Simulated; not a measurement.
C

Input

```
crystal:
  lattice:
    - [2.2725385636, 0.0, 0.0]
    - [-1.1362692818, 1.9680761272, 0.0]
    - [0.0, 0.0, 7.4552900118]
  atoms:
    - { symbol: C, position: [0.0, 0.0, 0.0025] }
    - { symbol: C, position: [0.0, 0.0, 0.5025] }
    - { symbol: C, position: [0.3333333333, 0.6666666667, 0.0025] }
    - { symbol: C, position: [0.6666666667, 0.3333333333, 0.5025] }
basis:
  ecutwfc: 520.0
kpoints:
  mp_grid: { grid: [21, 21, 8] }
hamiltonian:
  xc: pbe
  pseudopotentials: { kind: paw, paw: { folder: soft_1 } }
  dispersion: d3bj
scf:
  occupations: { method: gaussian, width: 0.15 }
output:
  forces: true
  stress: true
  eigenvalues: true
  write_density: true
  write_potential: true
  elf: true
  volumetric_format: npy
```

Command:

```sh
dft run input.yaml --threads 2 --pin off --max-ram 4096MiB --backend cpu --events-out ev --progress --plain --runs-dir out
```

Below, planes, directions and counts refer to the conventional cell (a = 2.27 Å, b = 2.27 Å, c = 7.46 Å, α = 90.00°, β = 90.00°, γ = 120.00°).

Space group P6₃/mmc; a point of a scan over the structure, not its minimum; computed pressure about 85 GPa in this cell; PAW files of the earlier set (soft_1).

Computed with DFT PBE+D3(BJ), scalar-relativistic, plane waves, PAW.

In a PAW calculation such maps are meaningful between the atoms, not at the nuclei.

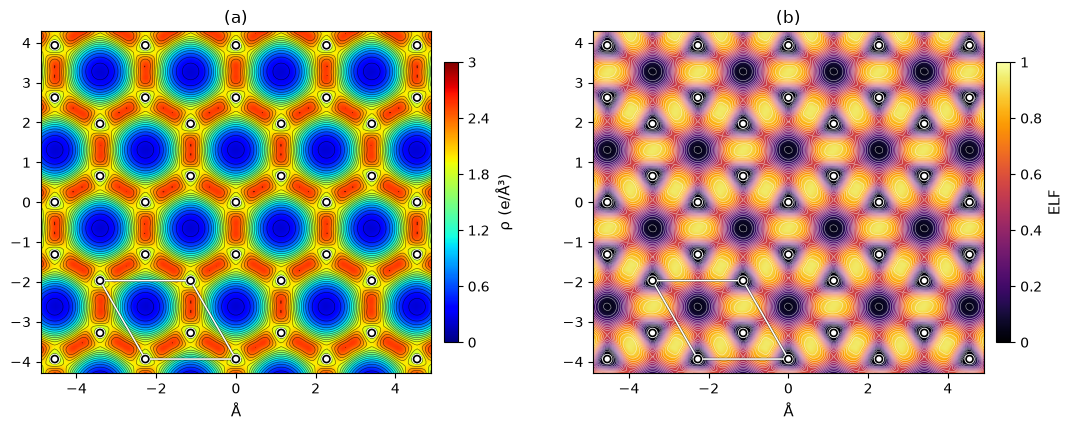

Figure 1. (a) valence pseudo-density; (b) ELF on the (001) plane of the conventional cell. Circles mark the nuclei in the plane (C).

> Read the bonding off the picture.

- Atoms in the plane: C.
- C–C (1.31 Å): ρ at the midpoint is about 2.5 e/Å³; the ELF peaks at about 0.95 between the atoms.
- Between the atoms the lowest density in this plane is 0.23 e/Å³.

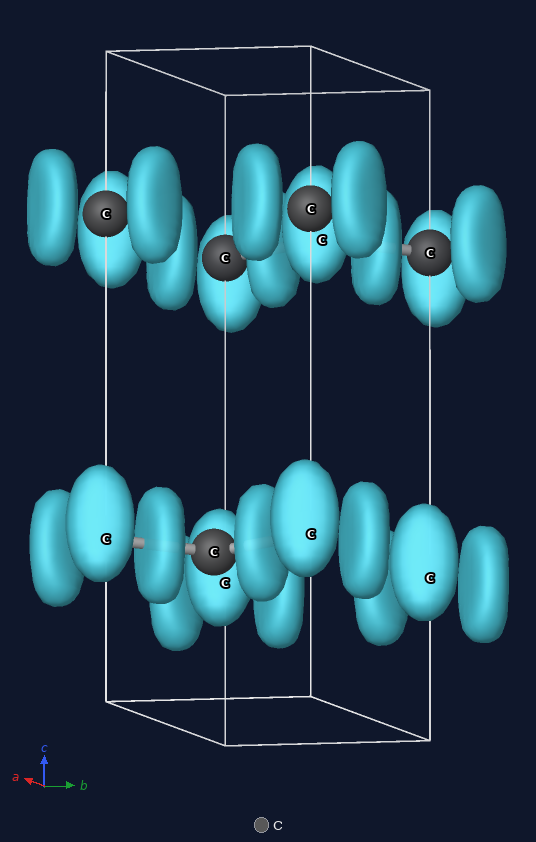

Figure 2. Isosurface of the ELF at 0.8 (cyan), seen at an oblique angle. Core shells and regions of very low density are left out. Sticks mark near contacts.

> Identify the bonds, lone pairs and shells in this picture.

At this value the surface marks out six regions between bonded C–C atoms, counted in one cell of 4 atoms. Any copies at cell faces, edges or corners count once.

> Metal or insulator at this level of theory?

It is gapless in this calculation (a metal or semimetal).

The PBE+D3(BJ) single point behind this (4 atoms in its input) took 6 s of wall time on 2 threads of Arm Neoverse V1, with a peak memory of 0.38 GiB. The host was shared, so the time is rough. The program was a development build.
